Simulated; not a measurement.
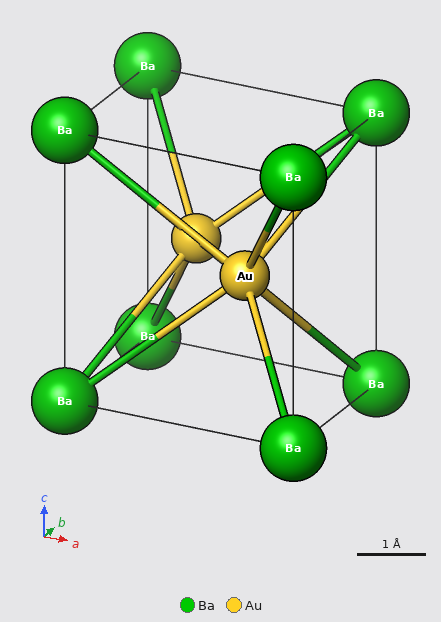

*The structure as given in the input (ball-and-stick view of the cell of the calculation, seen slightly off an axis). An atom can appear more than once, as a periodic image.*

Near neighbours in the periodic cell (some may lie outside the picture): Ba has 12 Au at 3.45 Å; Au has 3 Au at 2.77 Å and 6 Ba at 3.45 Å.

Single-point calculation, with input and output: BaAu2

The run: single-point calculation of BaAu2 (P6/mmm, 3 atoms in the cell). Method and program: DFT LDA, scalar-relativistic, plane waves, PAW, no spin polarisation.

The structure derives from an entry of the Crystallography Open Database.

### What the program printed
```
Engine: dft, aarch64-unknown-linux-gnu
Pseudopotentials: kind: paw
Pseudopotential: Ba, paw, valence charge 10, recommended cutoff 420 eV (normal), Ba.paw
Pseudopotential: Au, paw, valence charge 19, recommended cutoff 420 eV (normal), Au.paw
Functional definition: SPW92
  exchange = slater_x
  correlation = pw_c
Crystal: 3 atoms, lattice volume = 82.324 Å³
Basis set: ecut = 420 eV, 1609 PW (Γ)
Bands: 29, of which v1, the nominal top of the filled ones, is band 24 counted from 1 (23 counted from 0)
Symmetry: 24 space group operations
Space group: P6/mmm (ITA 191), of the structure as read, at distance tolerance 4.4e-5 Å
k-points: 21 of 144
Non-local potential: Ba, projectors of the file, l = 0: 3, l = 1: 2, l = 2: 2, l = 3: 2
Non-local potential: Au, projectors of the file, l = 0: 3, l = 1: 2, l = 2: 2, l = 3: 1
PAW form: soft (Blöchl's): semilocal exchange-correlation on the pseudo side does not see the compensation charge
PAW frozen core: Ba, regenerated for the run's functional, and the local potential with it (the file was generated under x = pbe(κ = 0.804, μ = 0.2195149727645171), c = pbe(β = 0.06672455060314922))
PAW frozen core: Au, regenerated for the run's functional, and the local potential with it (the file was generated under x = pbe(κ = 0.804, μ = 0.2195149727645171), c = pbe(β = 0.06672455060314922))
PAW one-centre angular grid: Ba, 194 points (default); XC on 64 Gauss nodes
PAW one-centre angular grid: Au, 590 points (default); XC on 64 Gauss nodes
Initial density: superposition of atomic densities (neutral atoms: chi_scale 0, normalization atom), corrected by the library's trained network
Initial wavefunctions: pseudopotential atomic-orbital guess
Functional: x = slater, c = lda
SCF iter   1: F=—  HF=-31511.527835 eV  |F-HF|=—  |Δ(HF+E_count)|=         —  Δρ=5.66e-3  dr2=2.94e-2  ethr=1.77e-3  ⟨swp⟩=7.7  Hψ=3018  notcnv=0
preconditioner: auto → Kerker (q_TF=auto, 2.494 Å⁻¹)  [metal: Δε(μ)=0.077 eV  Ē_g=8.493 eV  σ=0.100 eV  W_gap=0.37  n_scr=20 (ndim 8)  ℏωp=22.4 eV  f_vac=0.000  D(μ)=0.96/eV (n_scr^D=0)]
SCF iter   2: F=—  HF=-31511.520595 eV  |F-HF|=—  |Δ(HF+E_count)|=   7.24e-3  Δρ=2.89e-3  dr2=9.54e-3  ethr=6.12e-5  ⟨swp⟩=2.5  Hψ=1155  notcnv=0  defer=1
SCF iter   3: F=—  HF=-31511.517818 eV  |F-HF|=—  |Δ(HF+E_count)|=   2.78e-3  Δρ=7.92e-4  dr2=1.61e-3  ethr=1.99e-5  ⟨swp⟩=2.3  Hψ=916  notcnv=0  defer=2
SCF iter   4: F=—  HF=-31511.517317 eV  |F-HF|=—  |Δ(HF+E_count)|=   5.01e-4  Δρ=2.69e-4  dr2=1.85e-4  ethr=3.36e-6  ⟨swp⟩=2.3  Hψ=1002  notcnv=0  defer=3
SCF iter   5: F=—  HF=-31511.517258 eV  |F-HF|=—  |Δ(HF+E_count)|=   5.94e-5  Δρ=5.85e-5  dr2=3.45e-6  ethr=3.86e-7  ⟨swp⟩=2.0  Hψ=971  notcnv=0  defer=3
SCF iter   6: F=—  HF=-31511.517248 eV  |F-HF|=—  |Δ(HF+E_count)|=   9.22e-6  Δρ=1.54e-5  dr2=4.70e-7  ethr=7.19e-9  ⟨swp⟩=2.7  Hψ=1078  notcnv=0  defer=3
SCF iter   7: F=-31511.517248 eV  HF=-31511.517248 eV  |F-HF|=1.07e-8  |Δ(HF+E_count)|=   8.12e-8  Δρ=4.40e-6  dr2=2.15e-8  ethr=2.08e-10  ⟨swp⟩=9.4  Hψ=3480  notcnv=0
SCF 1 converged in 7 iterations: F = -31511.517248 eV  dr2 = 2.15e-8
  greatest PAW one-centre occupation: 1.002 electrons in one spin orbital (limit 2), on the Au atom at site 2 (counted from 0), in its partial waves of l = 0
SCF converged after 7 iterations
Free energy (F): -31511.517248 eV
Harris-Foulkes:  -31511.517248 eV  (|F-HF|=1.07e-8)
Internal energy: -31511.511763 eV  (E = F + TS)
E sigma→0 (E₀):  -31511.514506 eV
Entropy (-TS):   -0.005485 eV (-1.828 meV/atom)
Fermi energy:    12.738088 eV
--- Per-component energies (eV) ---
  E_band       = -728.022283
  E_kinetic    = 1381.714609
  E_local      = -5687.513736  (includes V_loc(G=0)·N_el)
  E_nonlocal   = 219.998616
  E_hartree    = 2409.439882
  E_xc         = -621.008619
  E_vxc        = -686.755701  (∫ρ·V_xc dr)
  E_paw        = -23904.563364  (= ΣΔE_a)
  E_vpaw       = -774.351688  (= ΣTr[D̂ρ^β])
  E_aug_tail   = 0.002571  (compensation charges beyond the density's cutoff)
  E_ewald      = -5310.909673
  E_core_change = 1.327951  (= ΣΔE_core)
  E_smearing   = -0.005485  (= −TS)
  E_closure    = 0.000000  (closes the sum)
  Σ components = -31511.517248   (vs F -31511.517248, Δ=0.00e0)
--- Forces (eV/Å), atoms counted from 1 ---
  atom   1  Ba     0.00000000     0.00000000     0.00000000
  atom   2  Au     0.00000000    -0.00000000     0.00000000
  atom   3  Au     0.00000000     0.00000000     0.00000000
  max |Σ_I F_I| component: 9.25e-18 eV/Å
--- Stress (GPa, compression-positive) ---
       -3.276667       0.000000       0.000000
        0.000000      -3.276667       0.000000
        0.000000       0.000000      -2.236700
  P = ⅓ Tr σ = -2.9300 GPa (-29.300 kbar)
--- Band table (eV; the first three rows and the last of 21) ---
  k-point 0: bands = ["-92.9796", "-92.9687", "-44.3548", "-44.3548", "-44.2837", "-44.2596", "-44.2303", "-44.2303", "-15.2110", "-0.3677", "-0.3677", "-0.2006", "5.7027", "7.6541", "8.1129", "8.1129", "8.1407", "8.1407", "8.5773", "8.5773", "8.9133", "9.2098", "9.2098", "13.6465", "13.6465", "14.4315", "15.4734", "16.3405", "17.6852"]
  k-point 1: bands = ["-92.9796", "-92.9687", "-44.3548", "-44.3548", "-44.2841", "-44.2600", "-44.2303", "-44.2303", "-15.1889", "-0.5852", "-0.3304", "-0.3304", "6.3063", "7.8993", "7.8993", "8.1044", "8.1835", "8.1835", "8.3396", "8.3396", "9.2027", "9.3255", "9.3255", "13.2246", "14.4898", "14.4898", "15.7644", "16.1649", "16.6790"]
  k-point 2: bands = ["-92.9796", "-92.9687", "-44.3548", "-44.3548", "-44.2846", "-44.2603", "-44.2303", "-44.2303", "-15.1665", "-0.9209", "-0.2924", "-0.2924", "6.8322", "7.7385", "7.7385", "8.1488", "8.1488", "8.1927", "8.1927", "9.3015", "9.3922", "9.3922", "9.5266", "10.8034", "16.1439", "16.1439", "16.5114", "16.5114", "16.5452"]
  k-point 20: bands = ["-92.9741", "-92.9741", "-44.3669", "-44.2927", "-44.2927", "-44.2725", "-44.2725", "-44.2181", "-15.1553", "-0.7743", "-0.4522", "-0.4522", "7.1978", "7.3426", "7.3426", "7.6096", "8.6320", "8.6320", "9.2697", "9.2697", "9.5416", "9.7562", "9.7562", "10.4269", "13.4605", "13.4605", "14.1181", "17.7749", "18.3655"]
```

This output came from the following input.

### The input
```yaml
crystal:
  lattice:
    - [4.8040017148, 0.0, 0.0]
    - [-2.4020008574, 4.1603875249, 0.0]
    - [0.0, 0.0, 4.119]
  atoms:
    - { symbol: Ba, position: [0.0, 0.0, 0.0] }
    - { symbol: Au, position: [0.3333333333, 0.6666666667, 0.5] }
    - { symbol: Au, position: [0.6666666667, 0.3333333333, 0.5] }
basis:
  ecutwfc: 420
kpoints:
  mp_grid: { grid: [6, 6, 4] }
hamiltonian:
  xc: lda
scf:
  occupations: { method: gaussian, width: 0.1 }
output:
  forces: true
  stress: true
  eigenvalues: true
```

Run as:
```bash
dft run input.yaml --threads 1 --pin off --max-ram 3072MiB --backend cpu --events-out ev --progress --plain --runs-dir out
```

### Key numbers

| quantity | value |
| --- | --- |
| outcome | converged |
| space group (tolerance 0.01 Å) | P6/mmm (191) |
| electrons treated | 48 |
| free energy | −31511.5172 eV |
| Fermi energy | 12.738 eV |
| gap on the k-point mesh | none (metallic) |
| pressure | −2.93 GPa |
| largest force (length of the vector) | under 0.001 eV/Å |
| hardware | 1 thread of Arm Neoverse V2, 24 GiB of memory available, shared host |
| wall time | 2.6 s |
| peak memory | 0.34 GiB |

Spin–orbit coupling is left out, which matters for Au.
